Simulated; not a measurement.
# C3H7N: molecular dynamics (part 1 of 2)

C3H7N, computed with RKS PBE/def2-SVP.

The geometry comes from this level: PBE0-D4/def2-TZVP. Figures and captions count atoms from 1; the log counts them from 0 in places.

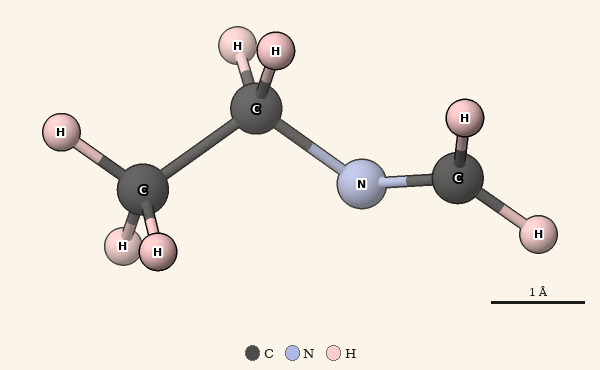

Fig. 1: The starting structure (ball-and-stick view, seen on its broad side). Bond lengths as drawn: C–C 1.52 Å, C–H 1.09 to 1.10 Å and C–N 1.26 to 1.44 Å.

## Input file
```yaml
crystal:
  periodic: [false, false, false]
  atoms:
    - {symbol: C, position_ang: [-0.738738, 1.738909, 0.351460]}
    - {symbol: N, position_ang: [-0.686025, 0.743279, -0.414005]}
    - {symbol: C, position_ang: [-0.311728, -0.530357, 0.153811]}
    - {symbol: C, position_ang: [0.923207, -1.078277, -0.537561]}
    - {symbol: H, position_ang: [-1.012739, 2.713004, -0.053031]}
    - {symbol: H, position_ang: [-0.520996, 1.682555, 1.428105]}
    - {symbol: H, position_ang: [-0.146505, -0.462281, 1.241307]}
    - {symbol: H, position_ang: [-1.149323, -1.216965, -0.009915]}
    - {symbol: H, position_ang: [1.783125, -0.426088, -0.369305]}
    - {symbol: H, position_ang: [0.758141, -1.148756, -1.614116]}
    - {symbol: H, position_ang: [1.166979, -2.072125, -0.156150]}
basis:
  gaussian: {orbitals: def2-SVP}
hamiltonian: {xc: {name: PBE}}
md: {timestep: 0.5 fs, n_steps: 50, ensemble: nvt_nose_hoover, temperature: 1500, initial_velocities: maxwell_boltzmann, seed: 20}
```

Machine: 2 threads of Arm Neoverse V1, 23 GiB of memory available, shared host.

Run as:
```bash
dft run in.yaml --threads 2 --pin off --events-out ev --progress --plain --max-ram 4352MiB
```

## Log
```
Functional definition: PBE
  name "PBE"
  cite "Perdew, Burke & Ernzerhof, Phys. Rev. Lett. 77, 3865 (1996) doi:10.1103/PhysRevLett.77.3865"
  parent pbe
  parameter kappa = 0.804
  parameter beta = 0.06672455060314922
  exchange = pbe_x(kappa = kappa, mu = beta*pi^2/3)
  correlation = pbe_c(beta = beta)
1052 factors; their error is unknown
mean field evaluation 1: about -4695.1103 eV, gradient 6.0e1 eV
mean field evaluation 2: about -4679.2061 eV, gradient 9.8e1 eV
mean field evaluation 4: about -4704.5761 eV, gradient 6.6e0 eV
mean field evaluation 8: about -4704.6698 eV, gradient 1.4e-1 eV
mean field evaluation 16: about -4704.6117 eV, gradient 3.5e-4 eV
mean field -4704.61174754 eV, -172.8912928215 hartree, gradient 4.0e-5 eV, S^2 0.000000; 0 other end points of the search recorded, 0 dependent functions left out
the calculation of the forces begins
reference -4704.61177793 eV, -172.8912939386 hartree; 16, 16 occupied and 75, 75 virtual orbitals, 1052 factors
md step     0: t =     0.00 fs  T =  1500.0 K  F+E_penalty+E_count = -4704.61174754 eV  E_kin = 1.745010 eV  conserved = -4702.86673755 eV  (28 SCF iters)
these checks for a lower state are left out or cut short: starts, cluster_reference, orbital_swaps, neighbouring_geometries, increment
1052 factors; their error is unknown
mean field -4704.52364325 eV, -172.8880550488 hartree, gradient 9.3e-6 eV, S^2 0.000000; 0 other end points of the search recorded, 0 dependent functions left out
the calculation of the forces begins
reference -4704.52367348 eV, -172.8880561596 hartree; 16, 16 occupied and 75, 75 virtual orbitals, 1052 factors
md step     1: t =     0.50 fs  T =  1425.2 K  F+E_penalty+E_count = -4704.52364325 eV  E_kin = 1.657967 eV  conserved = -4702.86567645 eV  (29 SCF iters)
[... from here on the SCF iterations and repeated set-up lines of each step are left out, up to the last step ...]
md step     2: t =     1.00 fs  T =  1294.1 K  F+E_penalty+E_count = -4704.36856665 eV  E_kin = 1.505483 eV  conserved = -4702.86308883 eV  (30 SCF iters)
md step     3: t =     1.50 fs  T =  1141.2 K  F+E_penalty+E_count = -4704.18762210 eV  E_kin = 1.327615 eV  conserved = -4702.86002655 eV  (29 SCF iters)
md step     4: t =     2.00 fs  T =  1005.7 K  F+E_penalty+E_count = -4704.02801398 eV  E_kin = 1.169976 eV  conserved = -4702.85808379 eV  (30 SCF iters)
md step     5: t =     2.50 fs  T =   912.5 K  F+E_penalty+E_count = -4703.91965638 eV  E_kin = 1.061524 eV  conserved = -4702.85822124 eV  (30 SCF iters)
md step     6: t =     3.00 fs  T =   860.8 K  F+E_penalty+E_count = -4703.86120546 eV  E_kin = 1.001380 eV  conserved = -4702.85997356 eV  (30 SCF iters)
md step     7: t =     3.50 fs  T =   829.3 K  F+E_penalty+E_count = -4703.82651015 eV  E_kin = 0.964783 eV  conserved = -4702.86195199 eV  (30 SCF iters)
md step     8: t =     4.00 fs  T =   792.5 K  F+E_penalty+E_count = -4703.78468251 eV  E_kin = 0.921986 eV  conserved = -4702.86301762 eV  (30 SCF iters)
md step     9: t =     4.50 fs  T =   734.9 K  F+E_penalty+E_count = -4703.71737798 eV  E_kin = 0.854917 eV  conserved = -4702.86289278 eV  (30 SCF iters)
md step    10: t =     5.00 fs  T =   655.5 K  F+E_penalty+E_count = -4703.62395813 eV  E_kin = 0.762559 eV  conserved = -4702.86195198 eV  (31 SCF iters)
md step    11: t =     5.50 fs  T =   564.5 K  F+E_penalty+E_count = -4703.51673297 eV  E_kin = 0.656668 eV  conserved = -4702.86074424 eV  (31 SCF iters)
md step    12: t =     6.00 fs  T =   476.3 K  F+E_penalty+E_count = -4703.41299742 eV  E_kin = 0.554123 eV  conserved = -4702.85968071 eV  (31 SCF iters)
md step    13: t =     6.50 fs  T =   404.6 K  F+E_penalty+E_count = -4703.32865759 eV  E_kin = 0.470631 eV  conserved = -4702.85895723 eV  (31 SCF iters)
md step    14: t =     7.00 fs  T =   358.8 K  F+E_penalty+E_count = -4703.27494029 eV  E_kin = 0.417399 eV  conserved = -4702.85859647 eV  (31 SCF iters)
md step    15: t =     7.50 fs  T =   344.2 K  F+E_penalty+E_count = -4703.25775792 eV  E_kin = 0.400422 eV  conserved = -4702.85852096 eV  (31 SCF iters)
md step    16: t =     8.00 fs  T =   362.2 K  F+E_penalty+E_count = -4703.27867700 eV  E_kin = 0.421382 eV  conserved = -4702.85862758 eV  (31 SCF iters)
md step    17: t =     8.50 fs  T =   411.7 K  F+E_penalty+E_count = -4703.33632501 eV  E_kin = 0.478971 eV  conserved = -4702.85886481 eV  (32 SCF iters)
md step    18: t =     9.00 fs  T =   489.5 K  F+E_penalty+E_count = -4703.42706064 eV  E_kin = 0.569508 eV  conserved = -4702.85928983 eV  (51 SCF iters)
md step    19: t =     9.50 fs  T =   589.7 K  F+E_penalty+E_count = -4703.54409307 eV  E_kin = 0.686074 eV  conserved = -4702.86004871 eV  (32 SCF iters)
md step    20: t =    10.00 fs  T =   702.0 K  F+E_penalty+E_count = -4703.67543759 eV  E_kin = 0.816607 eV  conserved = -4702.86123308 eV  (31 SCF iters)
md step    21: t =    10.50 fs  T =   810.6 K  F+E_penalty+E_count = -4703.80285608 eV  E_kin = 0.943038 eV  conserved = -4702.86268081 eV  (32 SCF iters)
md step    22: t =    11.00 fs  T =   897.5 K  F+E_penalty+E_count = -4703.90459820 eV  E_kin = 1.044098 eV  conserved = -4702.86390552 eV  (30 SCF iters)
md step    23: t =    11.50 fs  T =   947.7 K  F+E_penalty+E_count = -4703.96280581 eV  E_kin = 1.102536 eV  conserved = -4702.86428305 eV  (30 SCF iters)
md step    24: t =    12.00 fs  T =   957.5 K  F+E_penalty+E_count = -4703.97269906 eV  E_kin = 1.113926 eV  conserved = -4702.86343539 eV  (30 SCF iters)
md step    25: t =    12.50 fs  T =   938.3 K  F+E_penalty+E_count = -4703.94782684 eV  E_kin = 1.091550 eV  conserved = -4702.86160536 eV  (30 SCF iters)
md step    26: t =    13.00 fs  T =   913.1 K  F+E_penalty+E_count = -4703.91602224 eV  E_kin = 1.062299 eV  conserved = -4702.85972220 eV  (31 SCF iters)
md step    27: t =    13.50 fs  T =   905.4 K  F+E_penalty+E_count = -4703.90550495 eV  E_kin = 1.053278 eV  conserved = -4702.85890577 eV  (30 SCF iters)
md step    28: t =    14.00 fs  T =   925.2 K  F+E_penalty+E_count = -4703.92857447 eV  E_kin = 1.076329 eV  conserved = -4702.85963089 eV  (31 SCF iters)
md step    29: t =    14.50 fs  T =   964.1 K  F+E_penalty+E_count = -4703.97471920 eV  E_kin = 1.121520 eV  conserved = -4702.86133477 eV  (30 SCF iters)
md step    30: t =    15.00 fs  T =  1001.1 K  F+E_penalty+E_count = -4704.01855978 eV  E_kin = 1.164574 eV  conserved = -4702.86292296 eV  (31 SCF iters)
md step    31: t =    15.50 fs  T =  1015.9 K  F+E_penalty+E_count = -4704.03566051 eV  E_kin = 1.181828 eV  conserved = -4702.86361202 eV  (31 SCF iters)
md step    32: t =    16.00 fs  T =   998.6 K  F+E_penalty+E_count = -4704.01436643 eV  E_kin = 1.161711 eV  conserved = -4702.86329655 eV  (31 SCF iters)
md step    33: t =    16.50 fs  T =   951.7 K  F+E_penalty+E_count = -4703.95801174 eV  E_kin = 1.107163 eV  conserved = -4702.86234320 eV  (30 SCF iters)
md step    34: t =    17.00 fs  T =   886.3 K  F+E_penalty+E_count = -4703.87996764 eV  E_kin = 1.031069 eV  conserved = -4702.86121694 eV  (31 SCF iters)
md step    35: t =    17.50 fs  T =   816.3 K  F+E_penalty+E_count = -4703.79680124 eV  E_kin = 0.949652 eV  conserved = -4702.86025261 eV  (30 SCF iters)
md step    36: t =    18.00 fs  T =   754.1 K  F+E_penalty+E_count = -4703.72307660 eV  E_kin = 0.877323 eV  conserved = -4702.85960253 eV  (30 SCF iters)
md step    37: t =    18.50 fs  T =   708.4 K  F+E_penalty+E_count = -4703.66878847 eV  E_kin = 0.824072 eV  conserved = -4702.85928035 eV  (31 SCF iters)
md step    38: t =    19.00 fs  T =   683.4 K  F+E_penalty+E_count = -4703.63892881 eV  E_kin = 0.794969 eV  conserved = -4702.85922703 eV  (30 SCF iters)
md step    39: t =    19.50 fs  T =   679.8 K  F+E_penalty+E_count = -4703.63424068 eV  E_kin = 0.790847 eV  conserved = -4702.85937157 eV  (31 SCF iters)
md step    40: t =    20.00 fs  T =   695.7 K  F+E_penalty+E_count = -4703.65224972 eV  E_kin = 0.809291 eV  conserved = -4702.85967614 eV  (30 SCF iters)
md step    41: t =    20.50 fs  T =   726.6 K  F+E_penalty+E_count = -4703.68789509 eV  E_kin = 0.845250 eV  conserved = -4702.86015081 eV  (30 SCF iters)
md step    42: t =    21.00 fs  T =   766.0 K  F+E_penalty+E_count = -4703.73353978 eV  E_kin = 0.891074 eV  conserved = -4702.86082139 eV  (30 SCF iters)
md step    43: t =    21.50 fs  T =   805.0 K  F+E_penalty+E_count = -4703.77883472 eV  E_kin = 0.936452 eV  conserved = -4702.86165516 eV  (30 SCF iters)
md step    44: t =    22.00 fs  T =   833.2 K  F+E_penalty+E_count = -4703.81148153 eV  E_kin = 0.969237 eV  conserved = -4702.86249756 eV  (30 SCF iters)
md step    45: t =    22.50 fs  T =   840.6 K  F+E_penalty+E_count = -4703.81973502 eV  E_kin = 0.977924 eV  conserved = -4702.86308802 eV  (30 SCF iters)
md step    46: t =    23.00 fs  T =   821.4 K  F+E_penalty+E_count = -4703.79636180 eV  E_kin = 0.955521 eV  conserved = -4702.86315641 eV  (30 SCF iters)
md step    47: t =    23.50 fs  T =   776.6 K  F+E_penalty+E_count = -4703.74262126 eV  E_kin = 0.903427 eV  conserved = -4702.86253136 eV  (31 SCF iters)
md step    48: t =    24.00 fs  T =   716.6 K  F+E_penalty+E_count = -4703.67057837 eV  E_kin = 0.833654 eV  conserved = -4702.86123815 eV  (30 SCF iters)
md step    49: t =    24.50 fs  T =   660.0 K  F+E_penalty+E_count = -4703.60216576 eV  E_kin = 0.767774 eV  conserved = -4702.85962673 eV  (30 SCF iters)
these checks for a lower state are left out or cut short: starts, cluster_reference, orbital_swaps, neighbouring_geometries, increment
1052 factors; their error is unknown
mean field -4703.56320323 eV, -172.8527595292 hartree, gradient 1.0e-5 eV, S^2 0.000000; 0 other end points of the search recorded, 0 dependent functions left out
the calculation of the forces begins
reference -4703.56323372 eV, -172.8527606497 hartree; 16, 16 occupied and 75, 75 virtual orbitals, 1052 factors
1052 factors; their error is unknown
mean field evaluation 416: about -4703.5632 eV, gradient 7.3e-3 eV
mean field -4703.56320323 eV, -172.8527595292 hartree, gradient 1.0e-5 eV, S^2 0.000000; 1 other end points of the search recorded, 0 dependent functions left out
the calculation of the forces begins
reference -4703.56323372 eV, -172.8527606497 hartree; 16, 16 occupied and 75, 75 virtual orbitals, 1052 factors
md step    50: t =    25.00 fs  T =   628.3 K  F+E_penalty+E_count = -4703.56320323 eV  E_kin = 0.730892 eV  conserved = -4702.85843085 eV  (49 SCF iters)
```

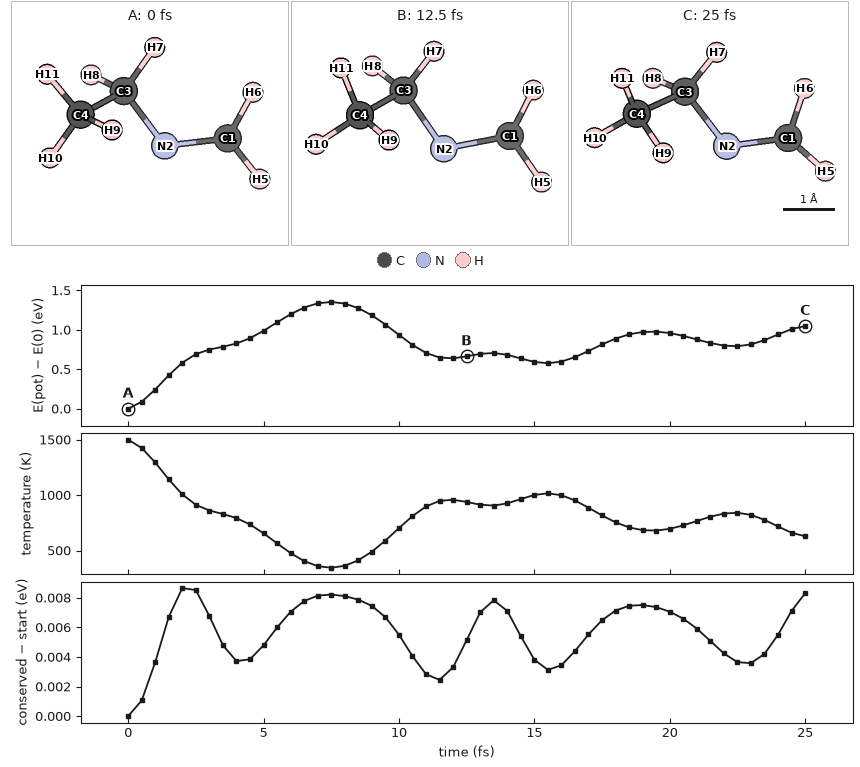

Fig. 2: Frames of the molecular dynamics (ball-and-stick, seen at a tilt) above the curves, on which the letters mark them. The trajectory kept here has 51 frames over 25 fs. The temperature starts at 1500 K, ranges from 344 to 1500 K and averages 824 K over the second half. The potential energy ends 1.049 eV above its first value. The conserved quantity stays within 0.0087 eV. After an unweighted best fit of the last frame on the first, the root-mean-square displacement is 0.31 Å.

Cost: the run behind this (11 atoms in its input) took 67 s on 2 threads of Arm Neoverse V1. The machine was shared with other jobs. The program was a development build.
